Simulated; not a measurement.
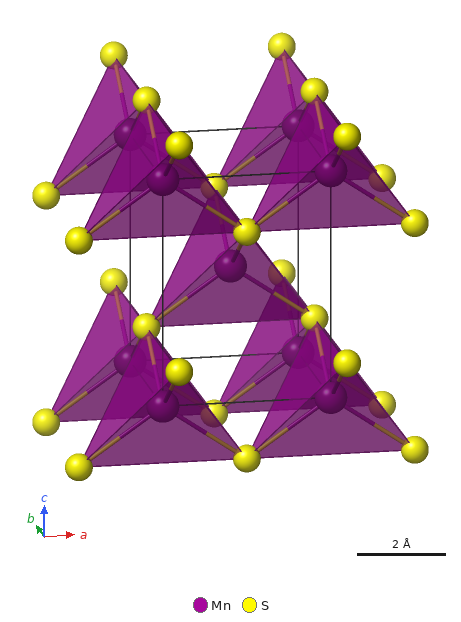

Figure 1. The input geometry (polyhedral view of the cell of the calculation, seen slightly off an axis; polyhedra are completed across the faces of the cell).

## Run report: MnS, single-point calculation

The run: single-point calculation of MnS (4 atoms in the cell). Method and program: DFT PBE, scalar-relativistic, plane waves, PAW, spin-polarised.

The structure derives from an entry of the Crystallography Open Database. Figures and captions count atoms from 1; the log counts them from 0 in places.

The program's output
```
Engine: dft, x86_64-unknown-linux-gnu
Pseudopotentials: kind: paw
Pseudopotential: Mn, paw, valence charge 15, recommended cutoff 420 eV (normal), Mn.paw
Pseudopotential: S, paw, valence charge 6, recommended cutoff 420 eV (normal), S.paw
Functional definition: PBE
  parameter kappa = 0.804
  parameter beta = 0.06672455060314922
  exchange = pbe_x(kappa = kappa, mu = beta*pi^2/3)
  correlation = pbe_c(beta = beta)
Crystal: 4 atoms, lattice volume = 82.255 Å³
Basis set: ecut = 420 eV, 1609 PW (Γ), exchange–correlation on 54×54×72 points (8 copies of the dense FFT grid, shifted against one another)
Bands: 31, of which v1, the nominal top of the filled ones, is band 21 counted from 1 (20 counted from 0)
Symmetry: 8 space group operations
Space group: P-4m2 (ITA 115), of the structure as read, at distance tolerance 4.3e-5 Å
Magnetic group: BNS 115.290 (UNI 950), of the structure as read, at distance tolerance 4.3e-5 Å
k-points: 30 of 144 (time reversal used)
Non-local potential: Mn, projectors of the file, l = 0: 3, l = 1: 2, l = 2: 3, l = 3: 1
Non-local potential: S, projectors of the file, l = 0: 2, l = 1: 2, l = 2: 2
PAW form: soft (Blöchl's): semilocal exchange-correlation on the pseudo side does not see the compensation charge
PAW one-centre angular grid: Mn, 590 points (default); XC on 64 Gauss nodes
PAW one-centre angular grid: S, 110 points (default); XC on 64 Gauss nodes
Initial density: read from a saved state, or passed on in memory by an earlier SCF of this step, an earlier step, the calling program or the single point that the run made first
Starting moments: Σ|m| = 8.44 μB on 2 of 4 sites; this step starts from the density that it was given
Initial wavefunctions: pseudopotential atomic-orbital guess
Functional: x = pbe(κ = 0.804, μ = 0.2195149727645171), c = pbe(β = 0.06672455060314922)
the translation (0.5, 0.5, 0.5) carries every atom to within crystal.symmetry.tolerance of an atom of its element with the starting moment reversed, but both spin channels are solved: the run starts from a saved state that isn't shown to keep it, or this solve from the single point that its walk made first
iter 1 solved again at ethr=1.74e-7 eV; its pass at ethr=3.10e-3 eV (dr2=7.32e-5 eV) is discarded
SCF iter   1: F=—  HF=-9604.345284 eV  |F-HF|=—  |Δ(HF+E_count)|=         —  Δρ=4.59e-7 (↑4.59e-7 ↓4.05e-7)  dr2=8.84e-11  dr2_m=9.47e-11  M=0.000 μB ∫|m|=8.769 μB  β_m=0.30  ethr=1.74e-7  ⟨swp⟩=3.0  Hψ=12582  notcnv=0
eigensolver tolerance schedule: the retry pair's looser diagonalisation over-reported the residual by 828908.23 of it (diagonalisation noise at an unbounded share of the residual, at the tolerance the schedule requests for it); recorded, not acted on — ethr = c·dr2/N_el stays at c = 1.0e-1
preconditioner: auto → Resta (q_TF=auto, 2.439 Å⁻¹)  ε∞=7.1  [insulator: Δε(μ)=1.130 eV  Ē_g=8.487 eV  σ=0.050 eV  W_gap=1.00  n_scr=20 (ndim 8)  ℏωp=20.9 eV  f_vac=0.019  D(μ)=0.00/eV (n_scr^D=0)  ε∞_Penn≈7.1]
spin=Collinear: Resta preconditioning applied to the charge; magnetization (m = ρ↑ − ρ↓) channel mixes plain (no charge-response kernel on spin).
SCF iter   2: F=-9604.345284 eV  HF=-9604.345284 eV  |F-HF|=1.11e-10  |Δ(HF+E_count)|=   5.48e-9  Δρ=3.11e-7 (↑3.11e-7 ↓2.67e-7)  dr2=1.08e-10  dr2_m=2.34e-11  M=0.000 μB ∫|m|=8.769 μB  ethr=1.00e-12  ⟨swp⟩=6.1  Hψ=7756  notcnv=0
SCF 1 converged in 2 iterations: F = -9604.345284 eV  dr2 = 1.08e-10
  greatest PAW one-centre occupation: 1.003 electrons in one spin orbital (limit 2), on the Mn atom at site 0 (counted from 0), in its partial waves of l = 1
NSCF: frozen V_eff on 30 k-points
SCF converged after 2 iterations
Magnetization: 0.0000 μB (21.0000 up, 21.0000 down)
Absolute magnetization: 8.7699 μB (∫|ρ↑−ρ↓|, with the PAW one-centre terms)
Spin contamination: 4.4630 ħ² per cell (⟨S²⟩ above its minimum at these occupations)
Per-site moments (μB) at R_I (Å): [(3.8397341300572023, 0.9788851680227617), (4.23600625436381e-7, 0.9788851680227617), (-3.8397380357663784, 0.9788862668306452), (4.2360062543708155e-7, 0.9788851680227617)]
Free energy (F): -9604.345284 eV
Harris-Foulkes:  -9604.345284 eV  (|F-HF|=1.11e-10)
Internal energy: -9604.345284 eV  (E = F + TS)
E sigma→0 (E₀):  -9604.345284 eV
Fermi energy:    8.086214 eV
--- Per-component energies (eV) ---
  E_band       = -682.873648
  E_kinetic    = 814.933980
  E_local      = -5474.263940  (includes V_loc(G=0)·N_el)
  E_nonlocal   = 556.760179
  E_hartree    = 2251.385796
  E_xc         = -417.255699
  E_vxc        = -459.983691  (∫ρ·V_xc dr)
  E_paw        = -3811.505207  (= ΣΔE_a)
  E_vpaw       = -623.092650  (= ΣTr[D̂ρ^β])
  E_aug_tail   = -0.000017  (compensation charges beyond the density's cutoff)
  E_ewald      = -3524.400376
  E_smearing   = -0.000000  (= −TS)
  E_closure    = 0.000000  (closes the sum)
  Σ components = -9604.345284   (vs F -9604.345284, Δ=0.00e0)
--- Forces (eV/Å), atoms counted from 1 ---
  atom   1  Mn     0.00000000     0.00000000     0.00000000
  atom   2  S      0.00002328     0.00000000    -0.00000000
  atom   3  Mn     0.00000000     0.00000000     0.00000000
  atom   4  S     -0.00002328     0.00000000    -0.00000000
  max |Σ_I F_I| component: 6.94e-18 eV/Å
--- Stress (GPa, compression-positive) ---
       -0.011835       0.000000       0.000000
       -0.000000       0.009015       0.000000
        0.000000       0.000000       0.009015
  P = ⅓ Tr σ = 0.0021 GPa (0.021 kbar)
--- Band table (eV; the first three rows and the last of 60) ---
  k-point 0 ↑: bands = ["-73.4911", "-69.1144", "-42.2796", "-42.2272", "-42.2272", "-37.9585", "-37.9585", "-37.9478", "-5.9072", "-4.8906", "2.4592", "3.5677", "3.5677", "3.7505", "4.4435", "4.4435", "5.3519", "5.5482", "6.5532", "7.2895", "7.2895", "8.9362", "9.1806", "9.9176", "10.1332", "10.7688", "10.7688", "12.2331", "13.4124", "14.6119", "14.6119"]
  k-point 1 ↑: bands = ["-73.4911", "-69.1144", "-42.2796", "-42.2272", "-42.2272", "-37.9585", "-37.9585", "-37.9479", "-5.7723", "-5.0548", "2.5884", "3.5145", "3.5454", "3.5454", "4.4486", "4.4486", "5.3551", "5.4456", "6.6751", "7.3996", "7.3996", "9.1440", "9.1736", "9.7954", "10.5192", "10.5192", "11.0353", "12.0532", "13.5212", "14.2276", "15.1240"]
  k-point 2 ↑: bands = ["-73.4911", "-69.1144", "-42.2796", "-42.2272", "-42.2272", "-37.9585", "-37.9585", "-37.9479", "-5.4440", "-5.4121", "2.8924", "3.1025", "3.5240", "3.5240", "4.4530", "4.4530", "5.3584", "5.3713", "6.7658", "7.5219", "7.5219", "9.1665", "9.3158", "10.0874", "10.2751", "10.2751", "11.6582", "12.0354", "13.2599", "14.1004", "16.1833"]
  k-point 29 ↓: bands = ["-73.4910", "-69.1142", "-42.2791", "-42.2293", "-42.2293", "-37.9615", "-37.9615", "-37.9471", "-4.9249", "-4.9249", "3.0303", "3.0539", "3.1946", "3.5340", "4.2493", "4.2493", "5.4267", "5.4267", "5.4986", "5.6954", "6.1825", "8.8978", "8.8978", "9.3080", "9.3239", "9.7711", "13.7035", "13.7035", "14.6150", "15.7561", "15.9713"]
--- Löwdin populations: 4 sites ---
  site symbol       q [e]    m [muB]
     0     Mn     14.0681     4.2412
     1      S      6.7638     0.0000
     2     Mn     14.0681    -4.2412
     3      S      6.7638     0.0000
  spilling = 0.008002 (of n_electrons = 42.000000)
```

File populations.tsv
```
# site	symbol	l	j	q_up	q_dn
# orbitals = lowdin
# n_electrons = 42.000000
# spilling = 0.008002
0	Mn	0_3S	-	0.999699	0.999777
0	Mn	0_4S	-	0.291666	0.246713
0	Mn	1_3P	-	2.999040	2.998210
0	Mn	2_3D	-	4.864262	0.668772
1	S	0_3S	-	0.891757	0.891756
1	S	1_3P	-	2.490151	2.490151
2	Mn	0_3S	-	0.999777	0.999699
2	Mn	0_4S	-	0.246713	0.291666
2	Mn	1_3P	-	2.998210	2.999040
2	Mn	2_3D	-	0.668770	4.864263
3	S	0_3S	-	0.891757	0.891756
3	S	1_3P	-	2.490151	2.490151
```

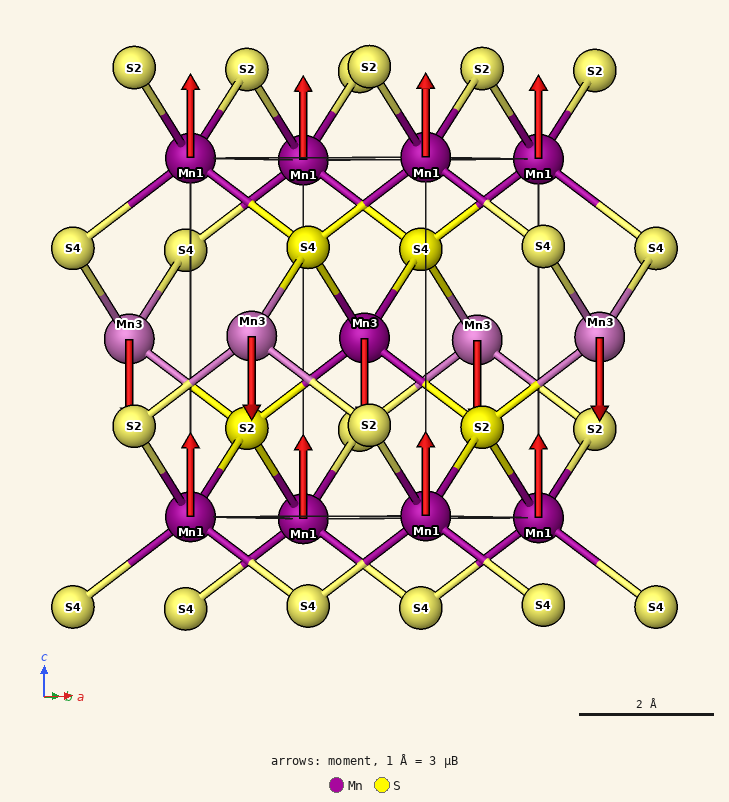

Figure 2. Magnetic moments of the sites as red arrows (ball-and-stick view of the cell of the calculation, seen at an oblique angle; neighbours outside the cell are drawn fainter; atoms are numbered from 1 in the order of the input); small moments hardly show. The run is collinear, so the axis drawn is arbitrary. Site moments: Mn3 (−3.84 μB); Mn1 (3.84 μB). They are counted near the atoms and needn't add up to the moment of the cell.

This output came from the following input.

Input file
```yaml
crystal:
  lattice:
    - [0.0, 2.7655283013, -2.7655283013]
    - [0.0, 2.7655283013, 2.7655283013]
    - [5.377468159, 0.0, 0.0]
  atoms:
    - { symbol: Mn, position: [0.0, 0.0, 0.0], spin: 4.22 }
    - { symbol: S, position: [0.0, 0.5, 0.2499995628] }
    - { symbol: Mn, position: [0.5, 0.5, 0.5], spin: -4.22 }
    - { symbol: S, position: [0.5, 1.0, 0.7500004372] }
basis:
  ecutwfc: 420
  ecutrho_ratio: 4
kpoints:
  mp_grid: { grid: [6, 6, 4] }
hamiltonian:
  xc: pbe
scf:
  occupations: { method: gaussian, width: 0.05 }
  lower_state_search: "off"
output:
  forces: true
  stress: true
  eigenvalues: true
  populations: true
  eigenstates:
    kpoints:
      - [0.0, 0.0, 0.5]
      - [0.0, 0.0, 0.517117013]
      - [0.0, 0.0, 0.482882987]
      - [0.00880295, 0.00880295, 0.5]
      - [-0.00880295, -0.00880295, 0.5]
      - [-0.00880295, 0.00880295, 0.5]
      - [0.00880295, -0.00880295, 0.5]
      - [0.006224626, 0.006224626, 0.512103556]
      - [-0.006224626, -0.006224626, 0.487896444]
      - [-0.006224626, 0.006224626, 0.512103556]
      - [0.006224626, -0.006224626, 0.487896444]
      - [0.0, 0.012449251, 0.5]
      - [0.0, -0.012449251, 0.5]
      - [0.0, 0.010164771, 0.509882512]
      - [0.0, -0.010164771, 0.490117488]
      - [0.390625, 0.390625, 0.0]
      - [0.390625, 0.390625, 0.017117013]
      - [0.390625, 0.390625, -0.017117013]
      - [0.39942795, 0.39942795, 0.0]
      - [0.38182205, 0.38182205, 0.0]
      - [0.38182205, 0.39942795, 0.0]
      - [0.39942795, 0.38182205, 0.0]
      - [0.396849626, 0.396849626, 0.012103556]
      - [0.384400374, 0.384400374, -0.012103556]
      - [0.384400374, 0.396849626, 0.012103556]
      - [0.396849626, 0.384400374, -0.012103556]
      - [0.390625, 0.403074251, 0.0]
      - [0.390625, 0.378175749, 0.0]
      - [0.390625, 0.400789771, 0.009882512]
      - [0.390625, 0.380460229, -0.009882512]
    e_range: [-2.609244, 2.609244]
magnetization:
  spin_polarized: true
checkpoint:
  read: start.run
  write: ck
  compress: false
  write_wavefunctions: false
  write_every: 100000
```

Launch command:
```bash
dft run input.yaml --threads 2 --pin off --max-ram 5120MiB --backend cpu --events-out ev --progress --plain --runs-dir out
```

Key numbers

```tsv
quantity	value
outcome	converged
space group (tolerance 0.01 Å)	I-4m2 (119)
electrons treated	42
free energy	−9604.3453 eV
Fermi energy	8.086 eV
gap on the k-point mesh	1.13 eV
net moment of the cell	0.00 μB
integrated absolute moment	8.77 μB
pressure	0.00 GPa
largest force (length of the vector)	under 0.001 eV/Å
hardware	2 threads of INTEL XEON PLATINUM @ 2.10GHz (Emerald Rapids), 24 GiB of memory available, shared host
wall time	6.2 s (CPU time 12 s)
peak memory	0.47 GiB
```

Notes

Warnings of the run: the state was not tested for a lower one. Semilocal DFT without U tends to delocalise the d electrons of such compounds and to underestimate the gap.
